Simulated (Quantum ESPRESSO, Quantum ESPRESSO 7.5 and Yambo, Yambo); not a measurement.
# AgBr (Fm-3m): G0W0 on several meshes in Yambo

How does the mesh move the gap of AgBr (Fm-3m)?

Program: Quantum ESPRESSO 7.5 and Yambo 5.3.0. Level of theory: PBE and many-body steps on it, plane waves. Results are calculated unless marked as measured.

The database entry behind the starting cell differs from later determinations by our own check (about 0.6 % short of the room-temperature cell), so it need not match the best structure at ambient conditions.

## (1) Set-up

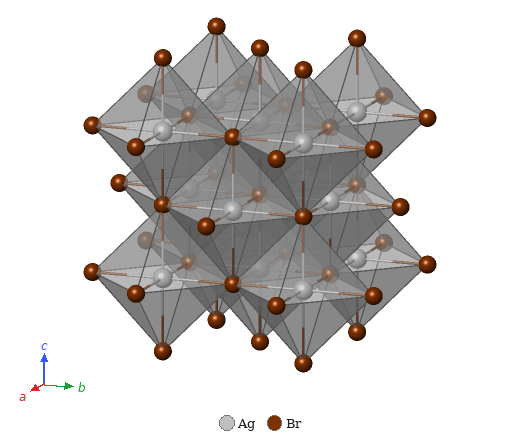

The cell as given, slightly off an axis (silver light grey, bromine brown). This picture shows the conventional cell, with its axes. Some periodic images of atoms are drawn too.

The cell and positions come from the Crystallography Open Database and are kept as given unless a step says otherwise.

## (2) Empty states on the mesh, 4×4×4 mesh, 575 bands

This step: Quantum ESPRESSO 7.5; DFT, PBE, plane waves, norm-conserving pseudopotentials.

The sums over transitions need many empty states on a uniform mesh; this step solves for them.

Input file pw.in:

```
&control
  calculation = 'nscf'
  prefix = 'x'
  outdir = 'o'
  pseudo_dir = 'pseudo'
/
&system
  ibrav = 0
  nat = 2
  ntyp = 2
  ecutwfc = 76.0
  nbnd = 575
  force_symmorphic = .true.
/
&electrons
  conv_thr = 1e-9
  electron_maxstep = 80
  diago_full_acc = .true.
  diago_thr_init = 5e-6
/
ATOMIC_SPECIES
  Ag 107.87 Ag.upf
  Br 79.904 Br.upf
CELL_PARAMETERS angstrom
  -0.0000000000 2.8701500000 2.8701500000
  2.8701500000 0.0000000000 2.8701500000
  2.8701500000 2.8701500000 0.0000000000
ATOMIC_POSITIONS crystal
  Ag 0.0000000000 0.0000000000 0.0000000000
  Br 0.5000000000 0.5000000000 0.5000000000
K_POINTS automatic
  4 4 4 0 0 0
```

The run is started by

```console
$ OMP_NUM_THREADS=1 mpirun -n 4 pw.x -nk 4 -in pw.in > pw.out
```

Log:

```text
Program PWSCF v.7.5 starts

     This program is part of the open-source Quantum ESPRESSO suite
     for quantum simulation of materials; please cite
         "P. Giannozzi et al., J. Phys.:Condens. Matter 21 395502 (2009);
         "P. Giannozzi et al., J. Phys.:Condens. Matter 29 465901 (2017);
         "P. Giannozzi et al., J. Chem. Phys. 152 154105 (2020);
     in publications or presentations arising from this work. More details at

     Atomic positions and unit cell read from directory:
     o/x.save/

     Message from routine setup:
[...]
66.8888  67.6590  68.1242  68.7896  69.2319  69.2319  71.0270  71.0270
     [... 60 further rows ...]
   294.1846 294.1846 294.1881 294.2846 294.3067 296.5508 296.5508 296.7167
   296.7171 296.8487 296.8487 296.8626 296.8626 297.9692 298.1698

          k = 0.3536 0.0000 0.0000 (  3591 PWs)   bands (ev):

     [... further k-points ...]

     highest occupied, lowest unoccupied level (ev):     9.7176   10.3900

     XML data file, pseudopotentials, collected wavefunctions

=------------------------------------------------------------------------------=
   JOB DONE.
=------------------------------------------------------------------------------=
```

Elapsed: 1.7 min, on 4 MPI ranks of Arm Neoverse V1, shared host; peak memory 1.1 GiB.

Numbers from this step:

```
gap                                                           : 0.6724 eV
k of the valence top                                          : 0, 0, -0.5
k of the conduction bottom                                    : 0, 0, 0
least direct gap                                              : 2.604 eV
k points computed                                             : 8
lowest point of the top converged band, above the valence top : 287.3112 eV
```

On this mesh the gap is 0.672 eV.

The density comes from a self-consistent run that is not shown.

## (3) Conversion and set-up

This step: Yambo 5.3.0; conversion and set-up on PBE, plane waves, norm-conserving pseudopotentials.

The states are converted to the many-body program's format and the q mesh is built.

The run is started by

```console
$ (cd o/x.save; p2y > p2y.log; mv SAVE ../..); yambo > setup.log
```

Log:

```text
 Yambo, version 5.3.0

 [02] CORE Variables Setup
 =========================

  [02.01] Unit cells
  ==================

  Cell kind             :  FCC
  Atoms in the cell     :  Ag  Br
  number of Ag atoms    :  1
  number of Br atoms    :  1

  List of atomic masses
  Mass of Ag    :  107.8700
  Mass of Br    :  79.90400

  List of atomic coordinates    : [cc]
  Ag1       :  0.000000  0.000000  0.000000  order 1
  Br1       :  5.423797  5.423797  5.423797  order 2

  Alat factors          :  5.423797  5.423797  5.423797 [a.u.]
  Direct lattice volume :  319.1100 [a.u.]
[...]
==========================================

 IBZ Q-points                                      :   8
 BZ  Q-points                                      :   64

 K/Q-points units:
 rlu = crystal or reduced units; cc = cartesian coordinates; iku = interal k-units

 Q [1]          [rlu]:  0.000000  0.000000  0.000000
 Q [2]          [rlu]:  0.11377E-17  0.11377E-17  0.25000
 Q [3]          [rlu]: -0.22755E-17 -0.22755E-17 -0.50000
[...]
Q [7]          [rlu]:  0.22019E-17 -0.50000     -0.50000
 Q [8]          [rlu]:  0.250000 -0.500000 -0.250000

  [03.01] X indexes
  =================

   [03.01.01] Sigma indexes
   ========================

 [06] Game Over & Game summary
```

## (4) 4×4×4

G0W0 replaces the xc potential by the self-energy, built once from these orbitals. Only a window of levels is corrected, while the sums run over the empty bands that the input names.

This step: G0W0 on PBE, plane waves, norm-conserving pseudopotentials.

Input file gw2.in:

```
HF_and_locXC
gw0
dyson
ppa
em1d
rim_cut
RandQpts= 1000000
RandGvec= 1 RL
EXXRLvcs= 76 Ry
VXCRLvcs= 304 Ry
Chimod= "HARTREE"
% BndsRnXp
 1 | 245 |
%
NGsBlkXp= 17 Ry
% LongDrXp
 1 | 1 | 1 |
%
% GbndRnge
 1 | 245 |
%
DysSolver= "n"
ExtendOut
PPAPntXp= 27.21138 eV
% QPkrange
 3 | 3 | 17 | 20 |
 1 | 1 | 17 | 20 |
%
```

The run is started by

```console
$ OMP_NUM_THREADS=1 mpirun -n 4 yambo -F gw2.in -J gw2 -C gw2 > gw2.log
```

Log:

```text
 Yambo, version 5.3.0

 [02] CORE Variables Setup
 =========================

  [... cell, symmetries and grids as in the set-up ...]

  [02.05] Energies & Occupations
  ==============================

  [X] === General ===
  [X] Electronic Temperature                        :  0.000000  0.000000 [eV K]
  [X] Bosonic    Temperature                        :  0.000000  0.000000 [eV K]
  [X] Finite Temperature mode                       : no
  [X] El. density                                   :  0.76131E+24 [cm-3]
  [X] Fermi Level                                   :  9.717580 [eV]

  [X] === Gaps and Widths ===
  [X] Conduction Band Min                           :  0.672400 [eV]
  [X] Valence Band Max                              :  0.000000 [eV]
  [X] Filled Bands                                  :  18
  [X] Empty Bands                                   :    19   575
  [X] Direct Gap                                    :  2.604421 [eV]
  [X] Direct Gap localized at k                     :  1
  [X] Indirect Gap                                  :  0.672400 [eV]
  [X] Indirect Gap between kpts                     :  3  1
  [X] Last valence band width                       :  2.284116 [eV]
  [X] 1st conduction band width                     :  4.310293 [eV]

 [03] Transferred momenta grid and indexing
 ==========================================

 IBZ Q-points                                      :   8
 BZ  Q-points                                      :   64

 K/Q-points units:
 rlu = crystal or reduced units; cc = cartesian coordinates; iku = interal k-units

 Q [1]          [rlu]:  0.000000  0.000000  0.000000
 Q [2]          [rlu]:  0.11377E-17  0.11377E-17  0.25000
 Q [3]          [rlu]: -0.22755E-17 -0.22755E-17 -0.50000
 Q [4]          [rlu]: -0.11010E-17  0.25000      0.25000
 Q [5]          [rlu]:  0.15016E-16  0.25000      0.50000
 Q [6]          [rlu]: -0.22755E-17  0.25000     -0.25000
 Q [7]          [rlu]:  0.22019E-17 -0.50000     -0.50000
 Q [8]          [rlu]:  0.250000 -0.500000 -0.250000

 [04] Coloumb potential Random Integration (RIM)
 ===============================================

  [04.01] RIM initialization
  ==========================

  * Diagonal components only detected *

  8 x (sBL volume)        :  0.097165 [a.u.]
  sBZ random points       :  1000000
  Points outside the sBZ  :   7968281
  RL volume               :  0.777319 [a.u.]
  Integrated volume       :  0.780413 [a.u.]

  [04.02] RIM integrals
  =====================

  Gamma point sphere radius             :  0.083391 [a.u.]
  Points outside the sphere             :   800476
  [Int_sBZ(q=0) 1/q^2]*(Vol_sBZ)^(-1/3) =:  7.776341
                                 should be <:  7.795600

  Summary of Coulomb integrals for non-metallic bands |Q|[au] RIM/Bare

  Q [1] 0.100000E-4 0.997530 * Q [2] 0.250811 1.068455
  Q [4] 0.289612 1.066792 * Q [6] 0.409573 1.029758
  Q [5] 0.480267 1.022667 * Q [3] 0.501623 1.020719
  Q [7] 0.579224 1.017590 * Q [8] 0.647592 1.014588

 [WARNING] [Xp] User bands 1-245 break level degeneracy

 [05] Dipoles
 ============

  [05.01] Setup: observables and procedures
  =========================================

 [06] Dynamic Dielectric Matrix (PPA)
 ====================================

 [WR./gw2//ndb.pp]---------------------------------------------------------------
  Brillouin Zone Q/K grids (IBZ/BZ)                :    8   64    8   64
  RL vectors                                       :   4477 [WF]
  Coulomb cutoff potential                         : none
  Electronic Temperature                           :  0.000000 [K]
  Bosonic    Temperature                           :  0.000000 [K]
  PPA    diel. fun.  energies                      : Perdew, Burke & Ernzerhof(X)+Perdew, Burke & Ernzerhof(C)
  wavefunctions                                    : Perdew, Burke & Ernzerhof(X)+Perdew, Burke & Ernzerhof(C)
  Global Gauge                                     : length
  X matrix size                                    :   387
  X band range                                     :    1  245
  X e/h energy range                               : -1.000000 -1.000000 [eV]
  X Time ordering                                  : R
  X Hxc Kernel                                     : HARTREE
  X Drude frequency                                :  0.000000  0.000000
  X poles                                          :  100.0000 [o/o]
  RL vectors in the sum                            :   4477
  [r,Vnl] included                                 : yes
  Field direction                                  :  0.577350E-5  0.577350E-5  0.577350E-5
  BZ energy Double Grid                            : no
  BZ energy DbGd points                            : 0
  BZ Q point size factor                           : -1.000000
  X Optical Averaged directions                    : none

 [07] Local Exchange-Correlation + Non-Local Fock
 ================================================

 [VXC] Plane waves :  28571
 [EXS] Plane waves :   3647

 QP @ state[ 1 ] K range:  1  1
 QP @ state[ 1 ] b range:  17  20
 QP @ state[ 2 ] K range:  3  3
 QP @ state[ 2 ] b range:  17  20

 [xc] Functional : Perdew, Burke & Ernzerhof(X)+Perdew, Burke & Ernzerhof(C)
 [xc] LIBXC used to calculate xc functional
  PP Number of Atomic Species                      :  2
  NLCC RL compoments                               :  28571
  PP Number of Atomic Species                      :  2
  NLCC RL compoments                               :  28571

 [xc] E_xc :  -26.50683 [Ha]
      E_xc :  -53.01365 [Ry]

  Local XC kind (lXC) : Perdew, Burke & Ernzerhof(X)+Perdew, Burke & Ernzerhof(C)
  Non-Local XC kind (nlXC) : Hartree-Fock

  Corrections @ K [1] :  [eV]
 <17|nlXC|17> = -19.87249 -0.11956E-17 <17|lXC|17> = -14.93821 -0.47204E-15
 <18|nlXC|18> = -19.87253  0.39273E-17 <18|lXC|18> = -14.93821  0.000000
 <19|nlXC|19> = -7.964385 -0.23713E-17 <19|lXC|19> = -11.69944  0.37763E-15
 <20|nlXC|20> = -6.578837 -0.34575E-18 <20|lXC|20> = -11.72707 -0.94408E-16

  Corrections @ K [3] :  [eV]
 <17|nlXC|17> = -26.16306  0.96993E-17 <17|lXC|17> = -20.98153  0.14161E-15
 <18|nlXC|18> = -26.16304  0.10514E-16 <18|lXC|18> = -20.98153 -0.18882E-15
 <19|nlXC|19> = -5.459484 -0.29227E-18 <19|lXC|19> = -9.398565  0.14161E-15
 <20|nlXC|20> = -9.525898 -0.18491E-18 <20|lXC|20> = -14.59550 -0.48679E-16

 [08] Dyson equation: Newton solver
 ==================================

  [08.01] G0W0 (W PPA)
  ====================

  [  GW  ] Bands range     :    1  245
  [GW/PPA] G damping       :  0.100000 [eV]

  QP @ state[ 1 ] K range:  1  1
  QP @ state[ 1 ] b range:  17  20
  QP @ state[ 2 ] K range:  3  3
  QP @ state[ 2 ] b range:  17  20

   Sc/G bands                                       :    1  245
   Sc/G damping                                     :  0.100000 ev
   Sc bands terminator                              : no
   Sx RL components                                 :   3647

   QP @ state[ 1 ] K range                          :  1  1
   QP @ state[ 1 ] b range                          :  17  20
   QP @ state[ 2 ] K range                          :  3  3
   QP @ state[ 2 ] b range                          :  17  20
   GF energies kind                                 : Perdew, Burke & Ernzerhof(X)+Perdew, Burke & Ernzerhof(C)
   GF WF`s kind                                     : Perdew, Burke & Ernzerhof(X)+Perdew, Burke & Ernzerhof(C)
   Xs energies kind                                 : Perdew, Burke & Ernzerhof(X)+Perdew, Burke & Ernzerhof(C)
   Xs WF`s kind                                     : Perdew, Burke & Ernzerhof(X)+Perdew, Burke & Ernzerhof(C)

 [11] Game Over & Game summary
```

This step gave:

| Quantity | Value |
| --- | --- |
| G0W0 gap on the points computed | 2.086 eV |
| starting gap on the mesh | 0.6724 eV |
| k of the valence top | 0, 0, -0.5 |
| k of the conduction bottom | 0, 0, 0 |
| least direct G0W0 gap on the computed points | 4.523 eV |
| Z at the valence top | 0.8016 |
| Z at the conduction bottom | 0.8278 |

The gap on the mesh goes from 0.67 eV to 2.09 eV, a correction of +1.41 eV.

## (5) Empty states on the mesh, 2×2×2 mesh, 245 bands

This step: Quantum ESPRESSO 7.5; DFT, PBE, plane waves, norm-conserving pseudopotentials.

pw.in: that of step 2 with these lines changed.

```diff
@@ -11,3 +11,3 @@
   ecutwfc = 76.0
-  nbnd = 575
+  nbnd = 245
   force_symmorphic = .true.
@@ -31,2 +31,2 @@
 K_POINTS automatic
-  4 4 4 0 0 0
+  2 2 2 0 0 0
```

The run is started by

```console
$ OMP_NUM_THREADS=1 mpirun -n 4 pw.x -nk 4 -in pw.in > pw.out
```

Log:

```text
[banner, memory and clock lines left out]
Program PWSCF v.7.5 starts

     Atomic positions and unit cell read from directory:
     o/x.save/

     Message from routine setup:
     using ibrav=0 with symmetry is DISCOURAGED, use correct ibrav instead

     Message from routine divide_et_impera:
     suboptimal parallelization: some nodes have no k-points

     G-vector sticks info

     bravais-lattice index     =            0
     lattice parameter (alat)  =       7.6704  a.u.
     unit-cell volume          =     319.1100 (a.u.)^3
     number of atoms/cell      =            2
[...]
163.6736 163.7869 163.7869 163.7869 164.1339

          k =-0.3536-0.3536 0.3536 (  3582 PWs)   bands (ev):

[...]
[... 19 further rows ...]
[...]
162.7754 164.1132 164.1214 164.1214 164.6484

          k =-0.7071 0.0000 0.0000 (  3572 PWs)   bands (ev):

[...]
67.9246  68.6067  68.6898  69.5396  69.5396  70.1782  72.3482  72.7537
     [... 19 further rows ...]
   160.6658 160.6658 164.4071 165.3820 165.5821 166.5609 166.5816 167.3318
   167.3318 167.8936 167.8936 169.5014 169.7389

     highest occupied, lowest unoccupied level (ev):     9.7176   10.3900

     XML data file, pseudopotentials, collected wavefunctions
```

Wall time 12 s (4 MPI ranks); peak memory 0.42 GiB; 46 s of CPU time.

This step gave:

* gap: 0.6724 eV
* k of the valence top: 0, 0, -0.5
* k of the conduction bottom: 0, 0, 0
* least direct gap: 2.604 eV
* k points computed: 3
* lowest point of the top converged band, above the valence top: 154.4163 eV

On this mesh the gap is 0.672 eV.

(Part 1 of 2 ends here.)

[Paths, hosts, dates, memory and timing lines, banners, echoed tables and standing remarks are left out of the program output.]

[Logs are printed without paths, hosts, clocks, repeated set-up lines and the standing remarks that a program may print on its own settings, such as how far it seeks lower states.]

[Runs of the session that timed out or met a known fault of the program may be left out.]

[Hosts, paths, dates, database ids (printed as entryN), source tags and the programs' standing remarks are cut or masked in the printed files.]
